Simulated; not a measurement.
## Geometry relaxation, with input and output: MoTe₂ (part 1 of 2)

The run: geometry relaxation of MoTe₂ (P-6m2, 3 atoms in the cell). Method and program: DFT PBEsol, scalar-relativistic, plane waves, PAW, no spin polarisation.

The structure derives from a Materials Project entry. It belongs to a series of runs on one base structure; here: relaxed at 50 GPa. Figures and captions count atoms from 1; the log counts them from 0 in places.

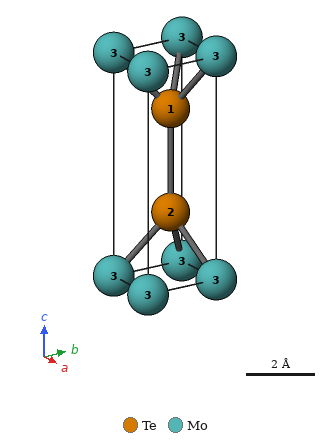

Figure 1. The structure as given in the input (ball-and-stick view of the cell of the calculation, seen slightly off an axis; atoms are numbered from 1 in the order of the input). Near neighbours in the crystal (not all of them lie inside the picture): Te has 3 Mo at 2.55 Å and 7 Te at 3.11 to 3.14 Å; Mo has 6 Te at 2.55 Å.

### Results in brief

```csv
quantity,value
outcome,converged
space group (tolerance 0.01 Å),P-6m2 (187)
electrons treated,46
free energy,−18698.3194 eV
Fermi energy,19.791 eV
gap on the k-point mesh,none (metallic)
pressure,50.01 GPa
final volume,53.38 Å³
largest force (length of the vector) at the end,under 0.001 eV/Å
final cell,"a = 3.005 Å, b = 3.005 Å, c = 6.825 Å, α = 90.00°, β = 90.00°, γ = 120.00°"
hardware,"1 thread of Arm Neoverse V1, 24 GiB of memory available, shared host"
wall time,3.3 min
peak memory,0.47 GiB
```

### Remarks

The cell was relaxed to the target pressure of the input; what is minimised is then the enthalpy E + pV.

### Input
```yaml
crystal:
  lattice:
    - [3.1070264337, 0.0, 0.0]
    - [-1.5535132169, 2.6907638218, 0.0]
    - [0.0, 0.0, 6.7684820568]
  atoms:
    - { symbol: Te, position: [0.3333333333, 0.6666666667, 0.731624439] }
    - { symbol: Te, position: [0.3333333333, 0.6666666667, 0.268375561] }
    - { symbol: Mo, position: [0.0, 0.0, 0.0] }
basis:
  ecutwfc: 420
kpoints:
  mp_grid: { grid: [18, 18, 6] }
hamiltonian:
  xc: pbesol
scf:
  occupations: { method: gaussian, width: 0.1 }
output:
  forces: true
  stress: true
  eigenvalues: true
  write_density: true
  write_potential: true
  elf: true
  volumetric_format: npy
relax:
  adjacent_minimum: "off"
  f_tol: 0.008
  max_steps: 50
  cell: { stress_tol: 0.08, p_target: 50.0 }
```

Launch command:
```bash
dft run input.yaml --threads 1 --pin off --max-ram 2560MiB --backend cpu --events-out ev --progress --plain --runs-dir out
```

### The program's output
```
Engine: dft, aarch64-unknown-linux-gnu
Pseudopotentials: kind: paw
Pseudopotential: Te, paw, valence charge 16, recommended cutoff 420 eV (normal), Te.paw
Pseudopotential: Mo, paw, valence charge 14, recommended cutoff 420 eV (normal), Mo.paw
Functional definition: PBEsol
  exchange = pbesol_x
  correlation = pbesol_c
Crystal: 3 atoms, lattice volume = 56.586 Å³
Basis set: ecut = 420 eV, 1115 PW (Γ), exchange–correlation on 48×48×96 points (8 copies of the dense FFT grid, shifted against one another)
Bands: 28, of which v1, the nominal top of the filled ones, is band 23 counted from 1 (22 counted from 0)
Symmetry: 12 space group operations
Space group: P-6m2 (ITA 187), of the structure as read, at distance tolerance 3.8e-5 Å
k-points: 148 of 1944 (time reversal used)
Non-local potential: Te, projectors of the file, l = 0: 2, l = 1: 2, l = 2: 2, l = 3: 2
Non-local potential: Mo, projectors of the file, l = 0: 3, l = 1: 2, l = 2: 2, l = 3: 1
PAW form: soft (Blöchl's): semilocal exchange-correlation on the pseudo side does not see the compensation charge
PAW frozen core: Te, regenerated for the run's functional, and the local potential with it (the file was generated under x = pbe(κ = 0.804, μ = 0.2195149727645171), c = pbe(β = 0.06672455060314922))
PAW frozen core: Mo, regenerated for the run's functional, and the local potential with it (the file was generated under x = pbe(κ = 0.804, μ = 0.2195149727645171), c = pbe(β = 0.06672455060314922))
PAW one-centre angular grid: Te, 590 points (default); XC on 64 Gauss nodes
PAW one-centre angular grid: Mo, 590 points (default); XC on 64 Gauss nodes
Initial density: superposition of atomic densities (neutral atoms: chi_scale 0, normalization atom), corrected by the library's trained network
Initial wavefunctions: pseudopotential atomic-orbital guess
Functional: x = pbesol(κ = 0.804, μ = 0.12345679012345678), c = pbesol(β = 0.046)
SCF iter   1: F=—  HF=-18699.137419 eV  |F-HF|=—  |Δ(HF+E_count)|=         —  Δρ=1.15e-2  dr2=1.21e-1  ethr=1.77e-3  ⟨swp⟩=5.8  Hψ=17321  notcnv=0
preconditioner: auto → Kerker (q_TF=auto, 2.636 Å⁻¹)  [metal: Δε(μ)=0.009 eV  Ē_g=8.918 eV  σ=0.100 eV  W_gap=0.05  n_scr=22 (ndim 8)  ℏωp=20.9 eV  f_vac=0.000  D(μ)=0.93/eV (n_scr^D=2)]
SCF iter   2: F=—  HF=-18699.120311 eV  |F-HF|=—  |Δ(HF+E_count)|=   1.71e-2  Δρ=6.63e-3  dr2=6.31e-2  ethr=2.64e-4  ⟨swp⟩=1.0  Hψ=5332  notcnv=0
SCF iter   3: F=—  HF=-18699.107034 eV  |F-HF|=—  |Δ(HF+E_count)|=   1.33e-2  Δρ=1.58e-3  dr2=7.29e-3  ethr=1.37e-4  ⟨swp⟩=2.0  Hψ=5106  notcnv=0
SCF iter   4: F=—  HF=-18699.105946 eV  |F-HF|=—  |Δ(HF+E_count)|=   1.09e-3  Δρ=4.87e-4  dr2=2.66e-4  ethr=1.59e-5  ⟨swp⟩=2.0  Hψ=4844  notcnv=0
SCF iter   5: F=—  HF=-18699.105938 eV  |F-HF|=—  |Δ(HF+E_count)|=   7.66e-6  Δρ=1.44e-4  dr2=1.70e-5  ethr=5.79e-7  ⟨swp⟩=2.0  Hψ=5338  notcnv=0
SCF iter   6: F=—  HF=-18699.105938 eV  |F-HF|=—  |Δ(HF+E_count)|=   3.10e-7  Δρ=3.43e-5  dr2=9.52e-7  ethr=3.69e-8  ⟨swp⟩=2.1  Hψ=5620  notcnv=0  defer=3
SCF iter   7: F=-18699.105938 eV  HF=-18699.105938 eV  |F-HF|=4.86e-9  |Δ(HF+E_count)|=   1.31e-8  Δρ=8.35e-6  dr2=3.67e-8  ethr=2.17e-10  ⟨swp⟩=12.5  Hψ=31663  notcnv=0
SCF 1 converged in 7 iterations: F = -18699.105938 eV  dr2 = 3.67e-8
  greatest PAW one-centre occupation: 0.999 electrons in one spin orbital (limit 2), on the Te atom at site 0 (counted from 0), in its partial waves of l = 2
relax step   1: F+E_penalty+E_count = -18699.10593816 eV  Δ(F+E_penalty+E_count) = +0.000e0 eV  max|allowed force component| = 1.383e0 eV/Å  Δτ_max = 0.0000 Å  P = +44.644 GPa  Ω = 56.586 Å³  (7 SCF iters, dr2 threshold 1.00e-7 eV, accepted)
Crystal: 3 atoms, lattice volume = 50.364 Å³
Basis set: ecut = 420 eV, 969 PW (Γ), exchange–correlation on 48×48×96 points (8 copies of the dense FFT grid, shifted against one another)
Initial density: handed on by an earlier stage of this run
Initial wavefunctions: those handed on with the density
iter 1 solved again at ethr=2.56e-4 eV; its pass at ethr=3.10e-3 eV (dr2=1.18e-1 eV) is discarded
SCF iter   1: F=—  HF=-18697.056641 eV  |F-HF|=—  |Δ(HF+E_count)|=         —  Δρ=1.31e-2  dr2=1.18e-1  ethr=2.56e-4  ⟨swp⟩=1.0  Hψ=22283  notcnv=0
preconditioner: auto → Kerker (q_TF=auto, 2.687 Å⁻¹)  [metal: Δε(μ)=0.010 eV  Ē_g=9.161 eV  σ=0.100 eV  W_gap=0.06  n_scr=22 (ndim 8)  ℏωp=22.2 eV  f_vac=0.000  D(μ)=2.23/eV (n_scr^D=22)]
SCF iter   2: F=—  HF=-18697.042468 eV  |F-HF|=—  |Δ(HF+E_count)|=   1.42e-2  Δρ=7.63e-3  dr2=4.16e-2  ethr=2.56e-4  ⟨swp⟩=1.0  Hψ=4144  notcnv=0
SCF iter   3: F=—  HF=-18697.034188 eV  |F-HF|=—  |Δ(HF+E_count)|=   8.28e-3  Δρ=9.26e-4  dr2=5.56e-4  ethr=9.05e-5  ⟨swp⟩=2.7  Hψ=7237  notcnv=0
SCF iter   4: F=—  HF=-18697.033981 eV  |F-HF|=—  |Δ(HF+E_count)|=   2.06e-4  Δρ=2.00e-4  dr2=2.06e-5  ethr=1.21e-6  ⟨swp⟩=2.1  Hψ=5316  notcnv=0
SCF iter   5: F=—  HF=-18697.033977 eV  |F-HF|=—  |Δ(HF+E_count)|=   4.09e-6  Δρ=4.76e-5  dr2=1.32e-6  ethr=4.47e-8  ⟨swp⟩=3.0  Hψ=7698  notcnv=0
SCF iter   6: F=-18697.033977 eV  HF=-18697.033977 eV  |F-HF|=1.16e-8  |Δ(HF+E_count)|=   1.33e-7  Δρ=9.38e-6  dr2=4.37e-8  ethr=6.52e-10  ⟨swp⟩=9.9  Hψ=28403  notcnv=0
SCF 2 converged in 6 iterations: F = -18697.033977 eV  dr2 = 4.37e-8
relax step   2: F+E_penalty+E_count = -18697.03397715 eV  Δ(F+E_penalty+E_count) = +2.072e0 eV  max|allowed force component| = 2.010e0 eV/Å  Δτ_max = 0.1947 Å  P = +62.146 GPa  Ω = 50.364 Å³  energy of the carried Pulay correction = +1.961e-3 eV  (6 SCF iters, dr2 threshold 3.00e-7 eV, rejected (line search))
Crystal: 3 atoms, lattice volume = 54.043 Å³
Basis set: ecut = 420 eV, 1067 PW (Γ), exchange–correlation on 48×48×96 points (8 copies of the dense FFT grid, shifted against one another)
iter 1 solved again at ethr=1.44e-4 eV; its pass at ethr=3.10e-3 eV (dr2=6.61e-2 eV) is discarded
SCF iter   1: F=—  HF=-18698.524745 eV  |F-HF|=—  |Δ(HF+E_count)|=         —  Δρ=8.46e-3  dr2=6.69e-2  ethr=1.44e-4  ⟨swp⟩=1.0  Hψ=23473  notcnv=0
preconditioner: auto → Kerker (q_TF=auto, 2.656 Å⁻¹)  [metal: Δε(μ)=0.004 eV  Ē_g=8.954 eV  σ=0.100 eV  W_gap=0.02  n_scr=22 (ndim 8)  ℏωp=21.4 eV  f_vac=0.000  D(μ)=1.97/eV (n_scr^D=22)]
SCF iter   2: F=—  HF=-18698.518118 eV  |F-HF|=—  |Δ(HF+E_count)|=   6.63e-3  Δρ=4.96e-3  dr2=2.40e-2  ethr=1.44e-4  ⟨swp⟩=1.0  Hψ=4144  notcnv=0
SCF iter   3: F=—  HF=-18698.514398 eV  |F-HF|=—  |Δ(HF+E_count)|=   3.72e-3  Δρ=5.24e-4  dr2=2.67e-4  ethr=5.21e-5  ⟨swp⟩=2.1  Hψ=4942  notcnv=0
SCF iter   4: F=—  HF=-18698.514347 eV  |F-HF|=—  |Δ(HF+E_count)|=   5.06e-5  Δρ=1.38e-4  dr2=1.06e-5  ethr=5.81e-7  ⟨swp⟩=2.3  Hψ=5933  notcnv=0
SCF iter   5: F=—  HF=-18698.514349 eV  |F-HF|=—  |Δ(HF+E_count)|=   1.74e-6  Δρ=3.44e-5  dr2=1.22e-6  ethr=2.31e-8  ⟨swp⟩=2.0  Hψ=7052  notcnv=0
SCF iter   6: F=—  HF=-18698.514348 eV  |F-HF|=—  |Δ(HF+E_count)|=   9.70e-7  Δρ=7.91e-6  dr2=6.98e-8  ethr=2.65e-9  ⟨swp⟩=2.5  Hψ=6280  notcnv=0
SCF iter   7: F=—  HF=-18698.514348 eV  |F-HF|=—  |Δ(HF+E_count)|=   1.05e-8  Δρ=2.53e-6  dr2=5.12e-9  ethr=1.52e-10  ⟨swp⟩=3.0  Hψ=7566  notcnv=0
SCF iter   8: F=—  HF=-18698.514348 eV  |F-HF|=—  |Δ(HF+E_count)|=   1.39e-9  Δρ=7.83e-7  dr2=9.07e-10  ethr=1.11e-11  ⟨swp⟩=2.0  Hψ=6831  notcnv=0
SCF iter   9: F=—  HF=-18698.514348 eV  |F-HF|=—  |Δ(HF+E_count)|=  1.86e-10  Δρ=2.71e-7  dr2=7.97e-11  ethr=1.97e-12  ⟨swp⟩=3.0  Hψ=7641  notcnv=0
SCF iter  10: F=-18698.514348 eV  HF=-18698.514348 eV  |F-HF|=3.64e-12  |Δ(HF+E_count)|=  3.64e-12  Δρ=6.16e-8  dr2=2.40e-12  ethr=1.00e-12  ⟨swp⟩=5.8  Hψ=16754  notcnv=0
SCF 3 converged in 10 iterations: F = -18698.514348 eV  dr2 = 2.40e-12
relax step   3: F+E_penalty+E_count = -18698.51434772 eV  Δ(F+E_penalty+E_count) = +5.916e-1 eV  max|allowed force component| = 1.177e-1 eV/Å  Δτ_max = 0.0813 Å  P = +48.442 GPa  Ω = 54.043 Å³  energy of the carried Pulay correction = +7.749e-4 eV  (10 SCF iters, accepted)
Crystal: 3 atoms, lattice volume = 53.231 Å³
Basis set: ecut = 420 eV, 1031 PW (Γ), exchange–correlation on 48×48×96 points (8 copies of the dense FFT grid, shifted against one another)
iter 1 solved again at ethr=9.75e-6 eV; its pass at ethr=3.10e-3 eV (dr2=4.48e-3 eV) is discarded
SCF iter   1: F=—  HF=-18698.274055 eV  |F-HF|=—  |Δ(HF+E_count)|=         —  Δρ=2.03e-3  dr2=4.55e-3  ethr=9.75e-6  ⟨swp⟩=1.1  Hψ=22522  notcnv=0
preconditioner: auto → Kerker (q_TF=auto, 2.663 Å⁻¹)  [metal: Δε(μ)=0.001 eV  Ē_g=8.994 eV  σ=0.100 eV  W_gap=0.01  n_scr=22 (ndim 8)  ℏωp=21.6 eV  f_vac=0.000  D(μ)=1.68/eV (n_scr^D=4)]
SCF iter   2: F=—  HF=-18698.273598 eV  |F-HF|=—  |Δ(HF+E_count)|=   4.57e-4  Δρ=1.23e-3  dr2=1.78e-3  ethr=9.75e-6  ⟨swp⟩=1.0  Hψ=4144  notcnv=0
SCF iter   3: F=—  HF=-18698.273265 eV  |F-HF|=—  |Δ(HF+E_count)|=   3.33e-4  Δρ=1.51e-4  dr2=1.79e-5  ethr=3.86e-6  ⟨swp⟩=1.6  Hψ=4326  notcnv=0
SCF iter   4: F=—  HF=-18698.273265 eV  |F-HF|=—  |Δ(HF+E_count)|=   5.88e-7  Δρ=4.09e-5  dr2=9.86e-7  ethr=3.89e-8  ⟨swp⟩=2.0  Hψ=5584  notcnv=0
iter 5 did not close the SCF: its close was put off for the readings that it lacked (scf_convergence_deferred on its scf_iter line)
SCF iter   5: F=-18698.273265 eV  HF=-18698.273265 eV  |F-HF|=3.84e-8  |Δ(HF+E_count)|=   8.33e-8  Δρ=1.21e-5  dr2=1.21e-7  ethr=2.14e-9  ⟨swp⟩=2.9  Hψ=7512  notcnv=0
SCF iter   6: F=-18698.273265 eV  HF=-18698.273265 eV  |F-HF|=1.31e-8  |Δ(HF+E_count)|=   8.00e-9  Δρ=3.40e-6  dr2=2.04e-8  ethr=2.63e-10  ⟨swp⟩=5.8  Hψ=24166  notcnv=0
SCF 4 converged in 6 iterations: F = -18698.273265 eV  dr2 = 2.04e-8
relax step   4: F+E_penalty+E_count = -18698.27326464 eV  Δ(F+E_penalty+E_count) = +2.411e-1 eV  max|allowed force component| = 1.603e-2 eV/Å  Δτ_max = 0.0137 Å  P = +50.903 GPa  Ω = 53.231 Å³  energy of the carried Pulay correction = +1.030e-3 eV  (6 SCF iters, dr2 threshold 3.00e-7 eV, accepted)
Crystal: 3 atoms, lattice volume = 53.450 Å³
iter 1 solved again at ethr=3.45e-6 eV; its pass at ethr=3.10e-3 eV (dr2=1.59e-3 eV) is discarded
SCF iter   1: F=—  HF=-18698.342251 eV  |F-HF|=—  |Δ(HF+E_count)|=         —  Δρ=7.46e-4  dr2=1.53e-3  ethr=3.45e-6  ⟨swp⟩=2.1  Hψ=19621  notcnv=0
preconditioner: auto → Kerker (q_TF=auto, 2.661 Å⁻¹)  [metal: Δε(μ)=0.009 eV  Ē_g=8.966 eV  σ=0.100 eV  W_gap=0.05  n_scr=22 (ndim 8)  ℏωp=21.5 eV  f_vac=0.000  D(μ)=1.65/eV (n_scr^D=4)]
SCF iter   2: F=—  HF=-18698.342156 eV  |F-HF|=—  |Δ(HF+E_count)|=   9.44e-5  Δρ=4.25e-4  dr2=6.14e-4  ethr=3.32e-6  ⟨swp⟩=1.0  Hψ=4144  notcnv=0
SCF iter   3: F=—  HF=-18698.342088 eV  |F-HF|=—  |Δ(HF+E_count)|=   6.83e-5  Δρ=7.89e-5  dr2=2.15e-5  ethr=1.34e-6  ⟨swp⟩=1.7  Hψ=4287  notcnv=0
SCF iter   4: F=—  HF=-18698.342094 eV  |F-HF|=—  |Δ(HF+E_count)|=   5.94e-6  Δρ=3.23e-5  dr2=1.03e-6  ethr=4.67e-8  ⟨swp⟩=2.0  Hψ=4864  notcnv=0
iter 5 did not close the SCF: its close was put off for the readings that it lacked (scf_convergence_deferred on its scf_iter line)
SCF iter   5: F=-18698.342094 eV  HF=-18698.342094 eV  |F-HF|=4.43e-8  |Δ(HF+E_count)|=   2.36e-7  Δρ=1.04e-5  dr2=8.22e-8  ethr=2.24e-9  ⟨swp⟩=2.7  Hψ=7045  notcnv=0
SCF iter   6: F=-18698.342094 eV  HF=-18698.342094 eV  |F-HF|=7.20e-10  |Δ(HF+E_count)|=   1.70e-8  Δρ=2.11e-6  dr2=2.36e-9  ethr=1.79e-10  ⟨swp⟩=5.8  Hψ=25491  notcnv=0
SCF 5 converged in 6 iterations: F = -18698.342094 eV  dr2 = 2.36e-9
  greatest PAW one-centre occupation: 0.999 electrons in one spin orbital (limit 2), on the Te atom at site 1 (counted from 0), in its partial waves of l = 2
relax step   5: F+E_penalty+E_count = -18698.34209375 eV  Δ(F+E_penalty+E_count) = -6.883e-2 eV  max|allowed force component| = 7.487e-2 eV/Å  Δτ_max = 0.0011 Å  P = +49.332 GPa  Ω = 53.450 Å³  energy of the carried Pulay correction = +9.604e-4 eV  (6 SCF iters, dr2 threshold 3.00e-7 eV, accepted)
Crystal: 3 atoms, lattice volume = 53.376 Å³
iter 1 solved again at ethr=6.49e-7 eV; its pass at ethr=3.10e-3 eV (dr2=2.98e-4 eV) is discarded
SCF iter   1: F=—  HF=-18698.319159 eV  |F-HF|=—  |Δ(HF+E_count)|=         —  Δρ=3.47e-4  dr2=2.94e-4  ethr=6.49e-7  ⟨swp⟩=2.5  Hψ=18867  notcnv=0
preconditioner: auto → Kerker (q_TF=auto, 2.662 Å⁻¹)  [metal: Δε(μ)=0.004 eV  Ē_g=8.980 eV  σ=0.100 eV  W_gap=0.02  n_scr=22 (ndim 8)  ℏωp=21.6 eV  f_vac=0.000  D(μ)=1.65/eV (n_scr^D=4)]
SCF iter   2: F=—  HF=-18698.319148 eV  |F-HF|=—  |Δ(HF+E_count)|=   1.09e-5  Δρ=2.00e-4  dr2=1.19e-4  ethr=6.40e-7  ⟨swp⟩=1.0  Hψ=4144  notcnv=0
SCF iter   3: F=—  HF=-18698.319135 eV  |F-HF|=—  |Δ(HF+E_count)|=   1.33e-5  Δρ=3.34e-5  dr2=3.82e-6  ethr=2.59e-7  ⟨swp⟩=1.7  Hψ=4277  notcnv=0
iter 4 did not close the SCF: its close was put off for the readings that it lacked (scf_convergence_deferred on its scf_iter line)
SCF iter   4: F=-18698.319134 eV  HF=-18698.319134 eV  |F-HF|=9.26e-8  |Δ(HF+E_count)|=   6.44e-7  Δρ=1.36e-5  dr2=1.83e-7  ethr=8.30e-9  ⟨swp⟩=2.0  Hψ=4862  notcnv=0
iter 5 did not close the SCF: its close was put off for the readings that it lacked (scf_convergence_deferred on its scf_iter line)
SCF iter   5: F=-18698.319134 eV  HF=-18698.319134 eV  |F-HF|=9.36e-9  |Δ(HF+E_count)|=   4.09e-8  Δρ=4.55e-6  dr2=1.59e-8  ethr=3.97e-10  ⟨swp⟩=2.9  Hψ=7315  notcnv=0
SCF iter   6: F=-18698.319134 eV  HF=-18698.319134 eV  |F-HF|=6.18e-11  |Δ(HF+E_count)|=   3.38e-9  Δρ=9.79e-7  dr2=4.51e-10  ethr=3.47e-11  ⟨swp⟩=5.1  Hψ=23322  notcnv=0
SCF 6 converged in 6 iterations: F = -18698.319134 eV  dr2 = 4.51e-10
relax step   6: F+E_penalty+E_count = -18698.31913419 eV  Δ(F+E_penalty+E_count) = +2.296e-2 eV  max|allowed force component| = 1.105e-2 eV/Å  Δτ_max = 0.0017 Å  P = +49.988 GPa  Ω = 53.376 Å³  energy of the carried Pulay correction = +9.840e-4 eV  (6 SCF iters, dr2 threshold 3.00e-7 eV, accepted)
Crystal: 3 atoms, lattice volume = 53.380 Å³
iter 1 solved again at ethr=1.81e-9 eV; its pass at ethr=3.10e-3 eV (dr2=8.34e-7 eV) is discarded
SCF iter   1: F=—  HF=-18698.320381 eV  |F-HF|=—  |Δ(HF+E_count)|=         —  Δρ=3.36e-5  dr2=7.65e-7  ethr=1.81e-9  ⟨swp⟩=2.6  Hψ=19741  notcnv=0
preconditioner: auto → Kerker (q_TF=auto, 2.661 Å⁻¹)  [metal: Δε(μ)=0.001 eV  Ē_g=8.981 eV  σ=0.100 eV  W_gap=0.01  n_scr=22 (ndim 8)  ℏωp=21.6 eV  f_vac=0.000  D(μ)=1.65/eV (n_scr^D=4)]
SCF iter   2: F=—  HF=-18698.320389 eV  |F-HF|=—  |Δ(HF+E_count)|=   7.23e-6  Δρ=1.95e-5  dr2=2.86e-7  ethr=1.66e-9  ⟨swp⟩=1.0  Hψ=4144  notcnv=0
iter 3 did not close the SCF: its close was put off for the readings that it lacked (scf_convergence_deferred on its scf_iter line)
SCF iter   3: F=-18698.320389 eV  HF=-18698.320389 eV  |F-HF|=4.32e-9  |Δ(HF+E_count)|=   4.47e-8  Δρ=1.90e-6  dr2=5.35e-9  ethr=6.23e-10  ⟨swp⟩=1.6  Hψ=4350  notcnv=0
iter 4 did not close the SCF: its close was put off for the readings that it lacked (scf_convergence_deferred on its scf_iter line)
SCF iter   4: F=-18698.320389 eV  HF=-18698.320389 eV  |F-HF|=3.02e-10  |Δ(HF+E_count)|=   1.00e-9  Δρ=5.39e-7  dr2=3.92e-10  ethr=1.16e-11  ⟨swp⟩=2.5  Hψ=5460  notcnv=0
iter 5 did not close the SCF: its close was put off for the readings that it lacked (scf_convergence_deferred on its scf_iter line)
SCF iter   5: F=-18698.320389 eV  HF=-18698.320389 eV  |F-HF|=1.09e-11  |Δ(HF+E_count)|=  3.64e-11  Δρ=1.68e-7  dr2=1.93e-11  ethr=1.00e-12  ⟨swp⟩=1.8  Hψ=4618  notcnv=0
SCF iter   6: F=-18698.320389 eV  HF=-18698.320389 eV  |F-HF|=0.00e0  |Δ(HF+E_count)|=  3.64e-12  Δρ=4.14e-8  dr2=3.24e-12  ethr=1.00e-12  ⟨swp⟩=4.3  Hψ=17523  notcnv=0
SCF 7 converged in 6 iterations: F = -18698.320389 eV  dr2 = 3.24e-12
```
